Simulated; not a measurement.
# Optical response of a layer of CaH2SO (model structure), part 2 of 2

A sheet has no bulk dielectric constant, so the results for CaH2SO (model structure) are given per area. The cell was made here by substitution or stacking, whether or not such a phase is known.

DFT, PBE, plane-wave PAW, default files, scalar-relativistic, independent-particle optical response without local fields.

So far: The structure; Relaxation.

**3. Ground state and bands**

First the ground state: is it a metal or has it a gap?

This step: DFT, PBE, plane-wave PAW, default files, scalar-relativistic, ground state.

Contents of input.yaml:

```yaml
crystal:
  lattice:
    - [3.969923911, 0.0, 0.0]
    - [-1.9849619555, 3.438054958, 0.0]
    - [0.0, 0.0, 33.0159741191]
  atoms:
    - { symbol: Ca, position: [0.6666666667, 0.3333333333, 0.2976429779] }
    - { symbol: S, position: [0.0, 0.0, 0.3437894056] }
    - { symbol: O, position: [0.3333333333, 0.6666666667, 0.2668588427] }
    - { symbol: H, position: [0.0, 0.0, 0.3844734574] }
    - { symbol: H, position: [0.3333333333, 0.6666666667, 0.2374587566] }
  periodic: [true, true, false]
kpoints:
  mp_grid: { grid: [8, 8, 1] }
  band_path:
    path:
      - [0.0, 0.0, 0.0]
      - [0.5, 0.0, 0.0]
      - [0.33333333, 0.33333333, 0.0]
      - [0.0, 0.0, 0.0]
    npoints: 20
scf:
  occupations: { method: fermi_dirac, width: 0.05 }
  n_extra_bands: 9
hamiltonian:
  xc: pbe
  pseudopotentials: { kind: paw }
output:
  forces: true
  stress: true
  populations: true
  write_bands: true
```

The run is started by

```
$ dft run input.yaml --threads 4 --pin off --max-ram 8192MiB --backend cpu --events-out ev --progress --plain --runs-dir out
```

Numbers of over 12 decimals in the logs are rounded to 6 here.

Log:

```text
[...]
Crystal: 5 atoms, lattice volume = 450.629 Å³
Basis set: ecut = 420 eV, 8883 PW (Γ), exchange–correlation on 54×54×450 points (8 copies of the dense FFT grid, shifted against one another)
Bands: 21, of which v1, the nominal top of the filled ones, is band 12 counted from 1 (11 counted from 0)
Symmetry: 6 space group operations
[...]
k-points: 10 of 64 (time reversal used)
[...]
SCF iter   1: F=—  HF=-3322.200954 eV  |F-HF|=—  |Δ(HF+E_count)|=         —  Δρ=1.27e-3  dr2=7.19e-2  ethr=1.77e-3  ⟨swp⟩=17.0  Hψ=2104  notcnv=0  defer=8
[...]
SCF iter   8: F=-3322.187288 eV  HF=-3322.187288 eV  |F-HF|=2.15e-8  |Δ(HF+E_count)|=   1.10e-7  Δρ=2.90e-6  dr2=3.67e-8  ethr=4.17e-10  ⟨swp⟩=19.4  Hψ=1551  notcnv=0
SCF 1 converged in 8 iterations: F = -3322.187288 eV  dr2 = 3.67e-8
[...]
NSCF: frozen V_eff on 61 k-points
SCF converged after 8 iterations
Free energy (F): -3322.187288 eV
[...]
Internal energy: -3322.187288 eV  (E = F + TS)
E sigma→0 (E₀):  -3322.187288 eV
Fermi energy:    -3.076001 eV
[...]
--- Forces (eV/Å), atoms counted from 1 ---
  atom   1  Ca     0.00000000     0.00000000     0.00718141
  atom   2  S      0.00000000    -0.00000000    -0.00221592
  atom   3  O     -0.00000000    -0.00000000    -0.00874910
  atom   4  H     -0.00000000    -0.00000000    -0.00285596
  atom   5  H      0.00000000    -0.00000000     0.00686206
  max |Σ_I F_I| component: 2.22e-4 eV/Å
--- 2D stress c σ (N/m, compression-positive) ---
       -0.010480       0.000000       0.000000
        0.000000      -0.010480       0.000000
        0.000000       0.000000       0.000000
  P = ½ c Tr σ = -0.0105 N/m
--- Band table (eV; the first three rows and the last of 10) ---
  k-point 0: bands = [... 8 lower, -6.5026, -6.5026, -4.0646, -4.0646, -2.1463 (-2.1463°), -0.7767, -0.3388, 0.0747, ... 5 higher]
  k-point 1: bands = [... 8 lower, -6.5078, -6.4892, -4.4186, -4.1392, -1.9222 (-1.9222°), -0.5748, -0.2133, 0.2529, ... 5 higher]
  k-point 2: bands = [... 8 lower, -6.5825, -6.4597, -5.0708, -4.3025, -1.3266 (-1.3266°), -0.0535, 0.0796, 0.7547, ... 5 higher]
  k-point 9: bands = [... 8 lower, -6.7943, -6.6408, -5.4830, -5.0128, 0.3288, 0.9463 (0.9463°), 1.0523 (1.0523°), 1.9085 (1.9085°), ... 5 higher]
  ° read free of the cell's end (the report's vacuum.weakly_bound_levels)
--- Löwdin populations: 5 sites ---
  site symbol       q [e]
     0     Ca      8.3600
     1      S      6.7592
     2      O      7.0448
     3      H      0.8317
     4      H      0.6340
  spilling = 0.015426 (of n_electrons = 24.000000)
```

Wall time 4 s (4 threads of AMD EPYC 9R45, shared host); peak memory 0.83 GiB; 15 s of CPU time.

The column dr2 measures how far the density is from self-consistency, as an energy; F and HF (Harris–Foulkes) agree once it is small.

Numbers from this step:

- free energy: -3322.1873 eV
- Fermi energy: -3.076 eV
- gap by band count: 1.918 eV
- electrons: 24
- symmetry operations: 6
- gap on the k-mesh: 1.918 eV
- gap on the path: 1.918 eV
- least direct gap on the path: 1.918 eV

There is a gap, 1.92 eV on the path, so no carriers' term is needed. The cell is left with forces up to 0.01 eV/Å after its relaxation.

The electronic bands at the labelled points (eV, zero at the Fermi level; v1 is the highest filled band, c1 the lowest empty one):

```csv
point,v4,v3,v2,v1,c1,c2,c3,c4
Γ,-3.43,-3.43,-0.99,-0.99,0.93,2.30,2.74,3.15
M,-3.81,-3.35,-2.60,-1.42,3.00,3.65,3.97,4.70
K,-3.66,-3.65,-2.35,-2.04,3.46,4.09,4.26,5.12
Γ,-3.43,-3.43,-0.99,-0.99,0.93,2.30,2.74,3.15
```

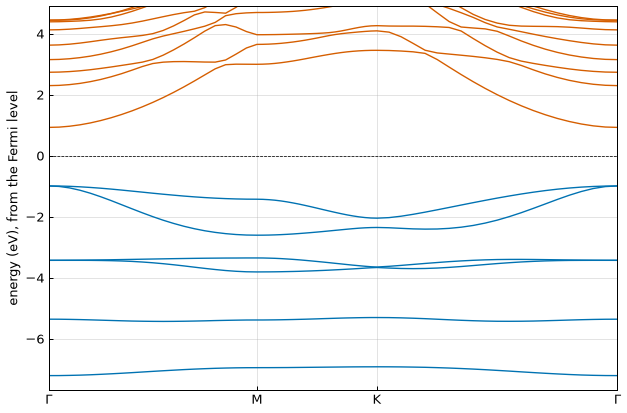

Electronic bands along the path; lines of filled and empty bands in two colours.

**4. Spectrum**

With the density converged, the vertical transitions are summed over the zone.

This step: DFT, PBE, plane-wave PAW, default files, scalar-relativistic, independent-particle optical response without local fields.

input.yaml, the sections that differ from step 3:

```yaml
kpoints:
  mp_grid: { grid: [8, 8, 1] }
scf:
  occupations: { method: fixed }
output:
  optics:
    e_range: [0, 12]
    de: 0.05
    sigma: 0.1
    nscf_kmesh: { grid: [12, 12, 1] }
    bands: { spectra_wanted_up_to: 12 }
# crystal, hamiltonian: as in step 3
```

Log:

```text
[...]
Crystal: 5 atoms, lattice volume = 450.629 Å³
Basis set: ecut = 420 eV, 8883 PW (Γ)
Bands: 17, of which v1, the nominal top of the filled ones, is band 12 counted from 1 (11 counted from 0)
Symmetry: 6 space group operations
[...]
k-points: 10 of 64 (time reversal used)
[...]
SCF iter   1: F=—  HF=-3322.201537 eV  |F-HF|=—  |Δ(HF+E_count)|=         —  Δρ=1.26e-3  dr2=6.74e-2  ethr=1.77e-3  ⟨swp⟩=8.2  Hψ=1093  notcnv=0  defer=27
[...]
SCF iter  13: F=-3322.187426 eV  HF=-3322.187426 eV  |F-HF|=0.00e0  |Δ(HF+E_count)|=  1.41e-11  Δρ=1.34e-8  dr2=1.13e-12  ethr=1.00e-12  ⟨swp⟩=19.3  Hψ=1313  notcnv=0
SCF 1 converged in 13 iterations: F = -3322.187426 eV  dr2 = 1.13e-12
[...]
output.optics: what the bands over the 68 summed would add to eps1, eps2 and the energy-loss function is held between a lower and an upper bound (8 Lanczos steps). eps1, eps2 and their loss function (loss_summed_bands) are given on every row as the summed bands alone make them. Along an axis, on a row where the two bounds hold the loss function to about 1 % of the greater of itself and 0.5 % of |1/eps|, its cell (loss_completed) is given, with the completed eps1 and eps2 that it is formed of (a cell that is left empty reads nan in the table and null in the record). The two bounds hold it so along every axis on all 241 rows up to 12.000 eV. [rest of the remark cut]
SCF converged after 13 iterations
Free energy (F): -3322.187426 eV
[...]
Internal energy: -3322.187426 eV  (E = F + TS)
E sigma→0 (E₀):  -3322.187426 eV
Fermi energy:    -4.064543 eV
[...]
--- Band table (eV; the first three rows and the last of 10) ---
  k-point 0: bands = [... 8 lower, -6.5025, -6.5025, -4.0645, -4.0645, -2.1442 (-2.1442°), -0.8076, -0.3465, 0.0560, ... 1 higher]
  k-point 1: bands = [... 8 lower, -6.5077, -6.4891, -4.4185, -4.1391, -1.9201 (-1.9201°), -0.6056, -0.2194, 0.2324, ... 1 higher]
  k-point 2: bands = [... 8 lower, -6.5824, -6.4596, -5.0707, -4.3025, -1.3245 (-1.3245°), -0.0620, 0.0536, 0.7391, ... 1 higher]
  k-point 9: bands = [... 8 lower, -6.7943, -6.6407, -5.4829, -5.0127, 0.3290, 0.9473 (0.9473°), 1.0535 (1.0535°), 1.9089, ... 1 higher]
  ° read free of the cell's end (the report's vacuum.weakly_bound_levels)
```

Elapsed: 19 s, on 4 threads; peak memory 1.4 GiB.

This step gave:

| Quantity | Value |
| --- | --- |
| static polarisability along x | 1.096 Å |
| onset (0.5 % absorbance, or the direct gap if higher) | 4.162 eV |
| strongest absorbance peak | 11.09 eV |
| peak absorbance | 10.61 % |
| least direct gap on the mesh | 1.920 eV |
| bands summed | 68 |
| spectra valid up to | 16.63 eV |
| program's estimate of the k-sum error in Im epsilon | 0.09 % |
| electrons in the f-sum | 14.42 |

The absorbance of the free sheet, E ∥ x or y has structure finer than the step of the table below, so its rows give means over 1 eV, whole bins alone (the curve runs from 0 to 12 eV). Peaks (eV: height): 5.5: 5.57, 7.3: 8.35, 9.2: 10.4, 11.1: 10.6.

Absorbance of the free sheet, E ∥ x or y against photon energy; means over each step:

```csv
photon energy (eV),"absorbance of the free sheet, E ∥ x or y (%)"
1,0
2,0.117
3,0.0798
4,0.862
5,3.93
6,4.79
7,6.10
8,5.42
9,8.69
10,5.68
11,7.95
```

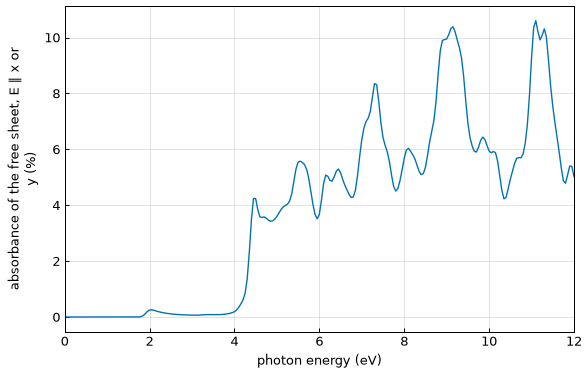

Absorbance of the free sheet, E ∥ x or y, plotted against photon energy.

The Im polarisability per area, E ∥ x or y has structure finer than the step of the table below, so its rows give means over 0.5 eV, whole bins alone (the curve runs from 0 to 12 eV). Peaks (eV: height): 4.45: 1.57, 5.50: 1.68, 6.15: 1.37, 7.30: 1.96, 8.10: 1.25, 9.15: 2.00, 11.10: 1.68.

Table of Im polarisability per area, E ∥ x or y by photon energy; means over each step:

```csv
photon energy (eV),"Im polarisability per area, E ∥ x or y (Å)"
1.5,1.4e-4
2.0,0.125
2.5,0.0752
3.0,0.0367
3.5,0.0387
4.0,0.110
4.5,1.17
5.0,1.20
5.5,1.52
6.0,1.19
6.5,1.24
7.0,1.44
7.5,1.51
8.0,1.12
8.5,1.15
9.0,1.90
9.5,1.34
10.0,1.00
10.5,0.788
11.0,1.33
11.5,1.16
```

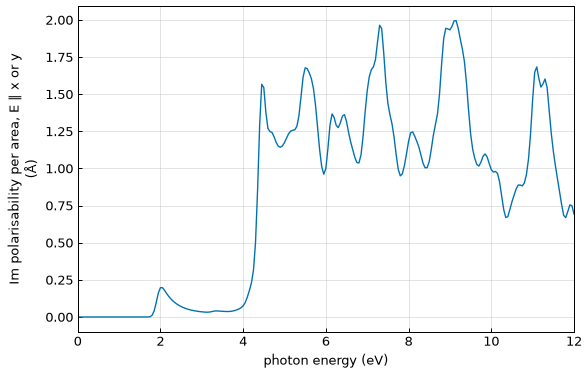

Im polarisability per area, E ∥ x or y against photon energy.

The Re polarisability per area, E ∥ x or y by photon energy:

```csv
photon energy (eV),"Re polarisability per area, E ∥ x or y (Å)"
0.0,1.10
0.5,1.10
1.0,1.13
1.5,1.18
2.0,1.26
2.5,1.18
3.0,1.30
3.5,1.47
4.0,1.88
4.5,1.83
5.0,1.50
5.5,1.24
6.0,1.06
6.5,0.734
7.0,1.13
7.5,0.0941
8.0,0.565
8.5,0.696
9.0,0.322
9.5,-0.578
10.0,-0.282
10.5,0.0688
11.0,0.376
11.5,-0.828
12.0,-0.607
```

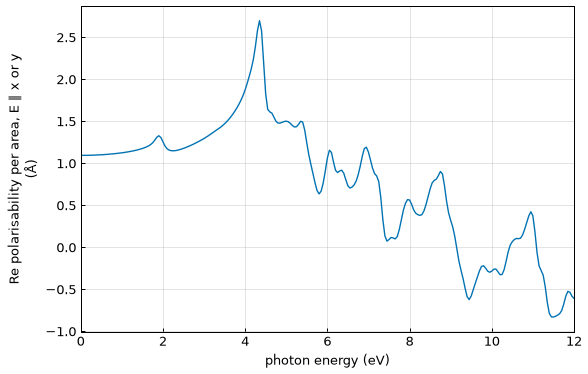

Re polarisability per area, E ∥ x or y, plotted against photon energy.

**5. Static response with local fields**

A static field by perturbation theory: the induced potential is included, and the Born charges come with it.

This step: DFT, PBE, plane-wave PAW, default files, scalar-relativistic, static field response by perturbation theory with local fields.

input.yaml, as its differences from that of step 4:

```diff
@@ -19,8 +19,2 @@
   pseudopotentials: { kind: paw }
-output:
-  optics:
-    e_range: [0, 12]
-    de: 0.05
-    sigma: 0.1
-    nscf_kmesh: { grid: [12, 12, 1] }
-    bands: { spectra_wanted_up_to: 12 }
+dielectric: {}
```

Log:

```text
[...]
Crystal: 5 atoms, lattice volume = 450.629 Å³
Basis set: ecut = 420 eV, 8883 PW (Γ), exchange–correlation on 54×54×450 points (8 copies of the dense FFT grid, shifted against one another)
Bands: 17, of which v1, the nominal top of the filled ones, is band 12 counted from 1 (11 counted from 0)
Symmetry: 6 space group operations
k-points: 21 of 64 (irreducible under 2 space group operations, time reversal used)
[...]
SCF iter   1: F=—  HF=-3322.201358 eV  |F-HF|=—  |Δ(HF+E_count)|=         —  Δρ=1.26e-3  dr2=6.73e-2  ethr=1.77e-3  ⟨swp⟩=8.4  Hψ=2331  notcnv=0  defer=58
[...]
SCF iter  11: F=-3322.187288 eV  HF=-3322.187288 eV  |F-HF|=6.82e-12  |Δ(HF+E_count)|=  9.55e-12  Δρ=9.53e-8  dr2=9.92e-11  ethr=1.00e-12  ⟨swp⟩=18.5  Hψ=3436  notcnv=0
SCF 1 converged in 11 iterations: F = -3322.187288 eV  dr2 = 9.92e-11
[...]
DFPT response loops at Γ: preconditioner auto → none (the input reference at scf.mixing.eps_inf says where Resta's filter doesn't serve); β = 0.50; Broyden in place of MSR1
── the response to a field inside a basis, on 8×8×1 k-points: an SCF that follows is theirs, and a resumed run solves both again ──
Bands: 13, of which v1, the nominal top of the filled ones, is band 12 counted from 1 (11 counted from 0)
k-points: 20 of 64 (irreducible under 2 space group operations, time reversal used)
[...]
Eigensolver: Dense (20 Hₖ)
SCF iter   1: F=—  HF=-3322.186386 eV  |F-HF|=—  |Δ(HF+E_count)|=         —  Δρ=1.02e-4  dr2=1.14e-5  ethr=1.00e-1
[...]
SCF iter   4: F=-3322.186391 eV  HF=-3322.186391 eV  |F-HF|=1.50e-9  |Δ(HF+E_count)|=   1.57e-8  Δρ=3.26e-6  dr2=2.52e-8  ethr=6.39e-9
SCF 1 converged in 4 iterations: F = -3322.186391 eV  dr2 = 2.52e-8
[...]
SCF converged after 11 iterations
Free energy (F): -3322.187288 eV
[...]
Internal energy: -3322.187288 eV  (E = F + TS)
E sigma→0 (E₀):  -3322.187288 eV
Fermi energy:    -4.064599 eV
[...]
--- Band table (eV; the first three rows and the last of 21) ---
  k-point 0: bands = [... 8 lower, -6.5026, -6.5026, -4.0646, -4.0646, -2.1458 (-2.1458°), -0.7767, -0.3390, 0.0743, ... 1 higher]
  k-point 1: bands = [... 8 lower, -6.5078, -6.4892, -4.4186, -4.1392, -1.9217 (-1.9217°), -0.5748, -0.2134, 0.2524, ... 1 higher]
  k-point 2: bands = [... 8 lower, -6.5825, -6.4596, -5.0708, -4.3025, -1.3261 (-1.3261°), -0.0532, 0.0792, 0.7542, ... 1 higher]
  k-point 20: bands = [... 8 lower, -6.7561, -6.5745, -5.4756, -4.8482, 0.0803 (0.0803°), 0.2952 (0.2952°), 1.1518 (1.1517°), 1.6110, ... 1 higher]
  ° read free of the cell's end (the report's vacuum.weakly_bound_levels)
--- Dielectric response (ions clamped): 3 representative field directions + reference, inside a basis on a mesh of 64 k-points (Σ response iterations 18) ---
  ε∞ (high-frequency dielectric tensor):
        1.381006     0.000000     0.000000
        0.000000     1.381006     0.000000
        0.000000     0.000000     1.120009
  α∞ (the layer's polarisability for a field applied outside it; Å, Gaussian; ε∞ is over the cell's 33.016 Å):
        1.001028     0.000000     0.000000
        0.000000     1.001028     0.000000
        0.000000     0.000000     0.315303
  Born effective charges Z* (e; rows j = field, columns β = displacement):
    site 0:
         2.39913   -0.00000    0.00000
         0.00000    2.39913    0.00000
         0.00000   -0.00000    0.63753
    site 1:
        -1.17405   -0.00000   -0.00000
        -0.00000   -1.17405   -0.00000
        -0.00000    0.00000   -0.30096
    site 2:
        -1.54353    0.00000   -0.00000
         0.00000   -1.54353   -0.00000
        -0.00000   -0.00000   -0.37230
    site 3:
         0.05817   -0.00000   -0.00000
         0.00000    0.05817    0.00000
        -0.00000    0.00000    0.04573
    site 4:
         0.26027   -0.00000    0.00000
         0.00000    0.26027    0.00000
         0.00000    0.00000   -0.01000
  Z* charge neutrality: 1.386e-3 e pre-enforcement
  solved inside a basis spanned on kpoints, on 8×8×1 k-points, its susceptibility summed on 12×12×1: ε∞ is read to err by 2.0e-3, Z* by 1.1e-2 e (field_mesh: kpoints solves on kpoints); Z* is corrected for what the basis lacks
```

Run time: 19 s. Hardware: 4 threads; peak memory 1.3 GiB.

Numbers from this step:

```
static polarisability along x : 1.001 Å
```

Polarisability per area with local fields (Å):

```
1.00 0.00 0.00
0.00 1.00 0.00
0.00 0.00 0.32
```

Diagonal elements. Born, by row:

```csv
atom,Z*xx (e),Z*yy (e),Z*zz (e)
Ca1,2.399,2.399,0.638
S2,-1.174,-1.174,-0.301
O3,-1.544,-1.544,-0.372
H4,0.058,0.058,0.046
H5,0.26,0.26,-0.01
```

The principal values of the polarisability per area with local fields are 0.32, 1.00 and 1.00 Å.

**6. Outcome**

```yaml
gap_on_the_path: 1.92 eV
least_direct_gap_on_the_path: 1.92 eV
static_polarisability_along_x: 1.10 Å
onset_0p5_absorbance_or_the_direct_gap_if_higher: 4.16 eV
strongest_absorbance_peak: 11.1 eV
peak_absorbance: 10.6 %
static_polarisability_along_x_static_response_with_local_fields: 1.00 Å
```

What this shows: At this level (PBE, independent particles) the CaH2SO sheet has a static in-plane polarisability of 1.10 Å (1.00 Å with local fields) and absorbs 0.2 % of green light at normal incidence. The gap on the path is direct, 1.92 eV. The absorbance passes 0.5 % only at 4.16 eV, 2.24 eV above the least direct gap: the lowest transitions are weak or forbidden for this polarisation, or few states take part. In the base run the highest peak of the absorbance is 10.6 % of normally incident light, at 11.09 eV (E ∥ x, up to 12 eV). With local fields and the functional's kernel the static response is 1.00 against 1.10 for independent particles (-9 %). In the base spectrum excitons and phonon-assisted transitions are missing, and so are local fields; PBE gaps are as a rule too small, which pulls the onset down and the polarisability up. In the base run ε includes the program's bounded estimate of what the bands above those summed add. In the base run the cell is 33.0 Å high, and the in-plane polarisability is (ε − 1) times that height over 4π; a run in another cell uses its own height.

[Logs are printed without paths, hosts, clocks, repeated set-up lines and the standing remarks that a program may print on its own settings, such as how far it seeks lower states.]

[Hosts, paths, dates, database ids (printed as entryN), source tags and the programs' standing remarks are cut or masked in the printed files.]
